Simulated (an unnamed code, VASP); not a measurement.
**WN2: VASP beside the unnamed code**

Aim: how closely do two programs agree when they are given the same cell, functional and k mesh? The cell comes out of the VASP series on this material, whose earlier steps may have relaxed, scaled or displaced it; both programs get it as it stands.

Method: plane waves, with VASP 6.6.1 beside it; zone-centre phonons at LDA, in the unnamed code.

**1. The structure**

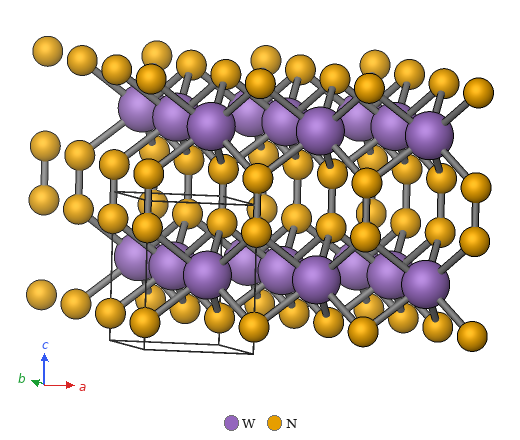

Start, viewed slightly off an axis; tungsten purple, nitrogen orange. 3×3×2 cells are drawn. Bonds to atoms that aren't drawn are left out. Some periodic images of atoms are drawn too.

**2. VASP: zone-centre phonons, LDA**

Second derivatives magnify differences that forces hide, and they need a tight electronic threshold.

Lines of VASP's logs that name or quote its potential files are left out.

INCAR reads:

```
SYSTEM = WN2
PREC = Accurate
ENCUT = 520
EDIFF = 1E-08
NELM = 100
ISMEAR = 0
SIGMA = 0.02
LREAL = .FALSE.
ALGO = Normal
GGA = CA
NBANDS = 14
LASPH = .TRUE.
LORBIT = 11
LWAVE = .FALSE.
LCHARG = .FALSE.
KPAR = 4
IBRION = 8
LEPSILON = .TRUE.
```

POSCAR reads:

```
WN2
1.0
    2.9164120520      0.0000000000      0.0000000000
   -1.4582060260      2.5256869250      0.0000000000
    0.0000000000      0.0000000000      3.9011090000
W N
1 2
Direct
    0.6666666670      0.3333333330      0.5000000000
    0.0000000000      0.0000000000      0.8186871554
    0.0000000000      0.0000000000      0.1813128446
```

KPOINTS reads:

```
Automatic mesh
0
Gamma
16 16 10
0 0 0
```

PAW data sets: W and N (LDA family, release 64).

Command:

```sh
$ mpirun -np 4 vasp_std
```

Numbers of over 12 decimals in the logs are rounded to 6 here.

The log of the run:

```text
[banner, memory and clock lines left out]
running    4 mpi-ranks, on    1 nodes
 distrk:  each k-point on    1 cores,    4 groups
 distr:  one band on    1 cores,    1 groups

 POSCAR found type information on POSCAR W N
 POSCAR found :  2 types and       3 ions
 LDA part: xc-table for (Slater(with rela. corr.)+CA(PZ))
 , standard interpolation
 POSCAR, INCAR and KPOINTS ok, starting setup
 FFT: planning ... GRIDC
 FFT: planning ... GRID_SOFT
 FFT: planning ... GRID
 WAVECAR not read
 entering main loop
       N       E                     dE             d eps       ncg     rms          rms(c)
DAV:   1     0.495139266534E+02    0.49514E+02   -0.78677E+03  5048   0.107E+03
DAV:   2    -0.339666349008E+02   -0.83481E+02   -0.76071E+02  6642   0.240E+02
DAV:   3    -0.374258691290E+02   -0.34592E+01   -0.34165E+01  6164   0.471E+01
DAV:   4    -0.374504472243E+02   -0.24578E-01   -0.24561E-01  5926   0.420E+00
DAV:   5    -0.374507103907E+02   -0.26317E-03   -0.26312E-03  6024   0.360E-01    0.369E+01
DAV:   6    -0.344169356664E+02    0.30338E+01   -0.88164E+00  5994   0.274E+01    0.120E+01
DAV:   7    -0.340810403991E+02    0.33590E+00   -0.12929E+00  5984   0.121E+01    0.115E+01
DAV:   8    -0.339947762616E+02    0.86264E-01   -0.18125E-01  6264   0.440E+00    0.186E+00
DAV:   9    -0.339890061715E+02    0.57701E-02   -0.23844E-02  5868   0.141E+00    0.692E-01
DAV:  10    -0.339886801648E+02    0.32601E-03   -0.15180E-03  6432   0.302E-01    0.684E-02
DAV:  11    -0.339886796821E+02    0.48266E-06   -0.55532E-05  5952   0.589E-02    0.495E-02
DAV:  12    -0.339886803185E+02   -0.63637E-06   -0.66476E-06  6576   0.215E-02    0.270E-03
DAV:  13    -0.339886802403E+02    0.78203E-07   -0.53502E-07  5802   0.696E-03    0.301E-03
DAV:  14    -0.339886802421E+02   -0.18088E-08   -0.42954E-08  6582   0.172E-03
   1 F= -.33988680E+02 E0= -.33988680E+02  d E =-.298066E-29
 Linear response reoptimize wavefunctions to high precision
DAV:   1    -0.339886802422E+02   -0.14052E-09   -0.14150E-09  4504   0.427E-04
DAV:   2    -0.339886802422E+02   -0.30468E-10   -0.35863E-10  2682   0.189E-04
 Linear response G [H, r] |phi>, progress :
  Direction:   1
       N       E                     dE             d eps       ncg     rms
RMM:   1    -0.752474125589E+02   -0.75247E+02    0.17883E+01 12419   0.824E+01
RMM:   2    -0.722027936425E+02    0.30446E+01   -0.51845E+00  8205   0.198E+01
RMM:   3    -0.722407404035E+02   -0.37947E-01   -0.58366E-02  8313   0.160E+00
RMM:   4    -0.722415322655E+02   -0.79186E-03   -0.12844E-03  8512   0.238E-01
RMM:   5    -0.722415476380E+02   -0.15372E-04   -0.26492E-05  8525   0.330E-02
RMM:   6    -0.722415485344E+02   -0.89640E-06    0.23139E-06  8562   0.549E-03
RMM:   7    -0.722415488170E+02   -0.28262E-06    0.62678E-07  8068   0.891E-04
RMM:   8    -0.722415488642E+02   -0.47201E-07    0.13291E-07  6468   0.188E-04
RMM:   9    -0.722415489177E+02   -0.53560E-07    0.40961E-06  5251   0.779E-05
RMM:  10    -0.722415489207E+02   -0.29717E-08   -0.10833E-06  4490   0.679E-05
RMM:  11    -0.722415489205E+02    0.24403E-09    0.82257E-07  4293   0.680E-05
RMM:  12    -0.722415489205E+02    0.65654E-11   -0.56797E-07  3099   0.674E-05
RMM:  13    -0.722415489203E+02    0.18494E-09    0.53731E-07  2386   0.672E-05
 Linear response G [H, r] |phi>, progress :
  Direction:   2
       N       E                     dE             d eps       ncg     rms
RMM:   1    -0.749759929273E+02   -0.74976E+02   -0.52942E+00 12195   0.815E+01
RMM:   2    -0.713028750037E+02    0.36731E+01   -0.46456E+00  8026   0.191E+01
RMM:   3    -0.713381928687E+02   -0.35318E-01   -0.50875E-02  8291   0.149E+00
RMM:   4    -0.713389850755E+02   -0.79221E-03   -0.71710E-04  8500   0.216E-01
RMM:   5    -0.713390301342E+02   -0.45059E-04    0.27107E-05  8583   0.291E-02
RMM:   6    -0.713390346748E+02   -0.45406E-05    0.12518E-05  8548   0.468E-03
RMM:   7    -0.713390357322E+02   -0.10574E-05    0.30225E-06  7913   0.741E-04
RMM:   8    -0.713390360036E+02   -0.27137E-06   -0.11634E-08  6255   0.161E-04
RMM:   9    -0.713390360017E+02    0.18767E-08    0.47473E-06  5189   0.745E-05
RMM:  10    -0.713390360315E+02   -0.29778E-07   -0.32977E-06  4493   0.688E-05
RMM:  11    -0.713390360362E+02   -0.46826E-08    0.19014E-06  4382   0.694E-05
RMM:  12    -0.713390360353E+02    0.87648E-09   -0.12385E-06  3188   0.683E-05
 Linear response G [H, r] |phi>, progress :
  Direction:   3
       N       E                     dE             d eps       ncg     rms
RMM:   1    -0.857385947656E+02   -0.85739E+02   -0.85923E+01 13466   0.765E+01
RMM:   2    -0.718614828484E+02    0.13877E+02   -0.63099E+00  8042   0.207E+01
RMM:   3    -0.718798154304E+02   -0.18333E-01   -0.83193E-02  8390   0.148E+00
RMM:   4    -0.718795127018E+02    0.30273E-03   -0.52411E-03  8603   0.187E-01
RMM:   5    -0.718792623161E+02    0.25039E-03   -0.15575E-03  8648   0.252E-02
RMM:   6    -0.718791327026E+02    0.12961E-03   -0.21885E-04  8542   0.407E-03
[...]
RMM:   6    -0.887313550211E+00    0.91935E-08   -0.67999E-08  5974   0.286E-04
 change of polarisation eV/A/(eV/A) component  3 :    -0.262    -0.327     1.775
 dielectric tensor                  component  3 :    -1.652    -2.056    12.175
 Linear response to external field, progress :
  Direction:   1
[...]
RMM:   5    -0.822087927205E+00   -0.11234E-01   -0.70907E-03 12033   0.566E-01    0.659E-02
RMM:   6    -0.822897392009E+00   -0.80946E-03   -0.22986E-04 12317   0.107E-01    0.204E-02
RMM:   7    -0.823389630492E+00   -0.49224E-03   -0.18520E-05 12422   0.204E-02    0.402E-03
RMM:   8    -0.823406649076E+00   -0.17019E-04   -0.19304E-06 12944   0.397E-03    0.915E-04
RMM:   9    -0.823409611666E+00   -0.29626E-05    0.29916E-07 12693   0.940E-04    0.179E-04
RMM:  10    -0.823410923507E+00   -0.13118E-05   -0.21362E-07 12585   0.275E-04    0.104E-04
RMM:  11    -0.823411946051E+00   -0.10225E-05    0.20926E-08 10261   0.100E-04    0.120E-05
RMM:  12    -0.823411828729E+00    0.11732E-06   -0.16205E-08  5143   0.253E-05    0.370E-06
 change of polarisation eV/A/(eV/A) component  3 :    -0.079    -0.339     1.593
 dielectric tensor                  component  3 :    -0.496    -2.134    11.031
 Linear response DOF=           4
 Linear response progress:
  Degree of freedom:   1/  4
       N       E                     dE             d eps       ncg     rms          rms(c)
RMM:   1    -0.109403170573E+00   -0.10940E+00   -0.91318E-02 46491   0.189E+00
RMM:   2    -0.104626220346E+00    0.47770E-02   -0.28490E-03 33258   0.404E-01    0.285E-01
RMM:   3    -0.103870350012E+00    0.75587E-03   -0.24621E-04 34785   0.101E-01    0.171E-01
RMM:   4    -0.103607852048E+00    0.26250E-03   -0.42375E-04 34203   0.130E-01    0.196E-02
RMM:   5    -0.103652950123E+00   -0.45098E-04   -0.88597E-06 36558   0.149E-02    0.302E-03
RMM:   6    -0.103658547171E+00   -0.55970E-05   -0.23405E-07 36385   0.147E-03    0.790E-04
RMM:   7    -0.103659541858E+00   -0.99469E-06   -0.41672E-08 37603   0.745E-04    0.118E-04
RMM:   8    -0.103659320881E+00    0.22098E-06   -0.71141E-08 37551   0.109E-04    0.486E-05
RMM:   9    -0.103659151374E+00    0.16951E-06   -0.74815E-08 38336   0.446E-05    0.739E-06
RMM:  10    -0.103659144354E+00    0.70197E-08   -0.25563E-08 37141   0.825E-06    0.373E-06
 first order change of Fermi-energy   0.40970E-04
 force on displaced ion       1 direction 1 : -27.572  -0.000   0.000
 Born effective charge ion    1 direction 1 :   0.340   0.001   0.000
 Linear response progress:
  Degree of freedom:   2/  4
       N       E                     dE             d eps       ncg     rms          rms(c)
RMM:   1    -0.131123814506E+00   -0.13112E+00   -0.16025E-02 18146   0.220E+00
RMM:   2    -0.125053095174E+00    0.60707E-02   -0.41913E-03 11306   0.520E-01    0.224E-01
RMM:   3    -0.123617997080E+00    0.14351E-02   -0.15903E-03 11428   0.262E-01    0.107E-01
RMM:   4    -0.123310932996E+00    0.30706E-03   -0.31309E-04 11891   0.979E-02    0.582E-02
RMM:   5    -0.123309548945E+00    0.13841E-05   -0.20836E-04 11879   0.878E-02    0.146E-02
RMM:   6    -0.123408714887E+00   -0.99166E-04   -0.43091E-06 12470   0.138E-02    0.107E-03
RMM:   7    -0.123410443620E+00   -0.17287E-05    0.28948E-07 12497   0.174E-03    0.586E-04
RMM:   8    -0.123410238518E+00    0.20510E-06    0.45140E-07 12921   0.454E-04    0.710E-05
RMM:   9    -0.123410416843E+00   -0.17832E-06    0.61522E-08 12682   0.981E-05    0.297E-05
RMM:  10    -0.123410474069E+00   -0.57226E-07    0.28747E-08 12811   0.488E-05    0.125E-05
RMM:  11    -0.123410422370E+00    0.51699E-07    0.23058E-08 12829   0.193E-05    0.295E-06
RMM:  12    -0.123410423144E+00   -0.77365E-09    0.86666E-09 12301   0.429E-06    0.768E-07
 first order change of Fermi-energy  -0.81602E-04
 force on displaced ion       1 direction 3 :   0.000  -0.000 -48.243
 Born effective charge ion    1 direction 3 :   0.000  -0.000  -0.500
 Linear response progress:
  Degree of freedom:   3/  4
       N       E                     dE             d eps       ncg     rms          rms(c)
RMM:   1    -0.230818632146E+00   -0.23082E+00    0.84127E-02 79307   0.325E+00
RMM:   2    -0.224347463223E+00    0.64712E-02   -0.55988E-03 56325   0.594E-01    0.235E-01
RMM:   3    -0.225257607733E+00   -0.91014E-03   -0.32416E-04 54186   0.125E-01    0.134E-01
RMM:   4    -0.226557932516E+00   -0.13003E-02   -0.23205E-04 51130   0.107E-01    0.245E-02
RMM:   5    -0.226539969653E+00    0.17963E-04   -0.84209E-06 59666   0.226E-02    0.221E-03
RMM:   6    -0.226536640531E+00    0.33291E-05   -0.28852E-07 62693   0.225E-03    0.854E-04
RMM:   7    -0.226534483981E+00    0.21565E-05   -0.20450E-07 61447   0.588E-04    0.157E-04
RMM:   8    -0.226534351023E+00    0.13296E-06    0.15556E-08 62373   0.117E-04    0.412E-05
RMM:   9    -0.226534113773E+00    0.23725E-06    0.26927E-08 62552   0.388E-05    0.783E-06
RMM:  10    -0.226534093049E+00    0.20723E-07    0.69108E-09 63538   0.853E-06    0.370E-06
RMM:  11    -0.226534092817E+00    0.23202E-09    0.13653E-09 55971   0.342E-06    0.795E-07
 first order change of Fermi-energy  -0.49119E-05
 force on displaced ion       2 direction 1 : -17.441   0.000   0.000
 Born effective charge ion    2 direction 1 :  -0.170  -0.000   0.000
 Linear response progress:
  Degree of freedom:   4/  4
       N       E                     dE             d eps       ncg     rms          rms(c)
RMM:   1    -0.232160384616E+00   -0.23216E+00    0.27849E-01 16885   0.350E+00
RMM:   2    -0.229295553732E+00    0.28648E-02   -0.66729E-03 11723   0.676E-01    0.507E-01
RMM:   3    -0.229774417009E+00   -0.47886E-03   -0.16458E-03 12071   0.250E-01    0.352E-01
RMM:   4    -0.230214342558E+00   -0.43993E-03   -0.21319E-04 11966   0.916E-02    0.152E-01
RMM:   5    -0.230843868689E+00   -0.62953E-03   -0.11131E-04 11637   0.730E-02    0.144E-02
RMM:   6    -0.230761568241E+00    0.82300E-04   -0.38171E-06 12332   0.138E-02    0.524E-03
RMM:   7    -0.230745037284E+00    0.16531E-04   -0.24011E-07 12416   0.305E-03    0.186E-03
RMM:   8    -0.230740575425E+00    0.44619E-05   -0.83514E-08 12430   0.171E-03    0.560E-04
RMM:   9    -0.230740512703E+00    0.62723E-07    0.50251E-08 12632   0.488E-04    0.150E-04
RMM:  10    -0.230740239011E+00    0.27369E-06   -0.95073E-10 12903   0.990E-05    0.117E-05
RMM:  11    -0.230740217829E+00    0.21182E-07   -0.24831E-09 13072   0.179E-05    0.485E-06
RMM:  12    -0.230740247911E+00   -0.30082E-07   -0.29830E-10 12522   0.598E-06    0.220E-06
RMM:  13    -0.230740246362E+00    0.15484E-08    0.12317E-10  8040   0.118E-06    0.430E-07
 first order change of Fermi-energy  -0.29968E+01
 force on displaced ion       2 direction 3 :   0.000   0.000 -41.156
 Born effective charge ion    2 direction 3 :   0.000   0.000   0.250
 Born effective charges drift removed
 Linear response finished
```

[end of part 1 of 2]

[Lines on the potential files, build, host, timing and source positions are cut from VASP's logs without a mark.]

[Logs are printed without paths, hosts, clocks, repeated set-up lines and the standing remarks that a program may print on its own settings, such as how far it seeks lower states.]

[Hosts, paths, dates, database ids (printed as entryN), source tags and the programs' standing remarks are cut or masked in the printed files.]
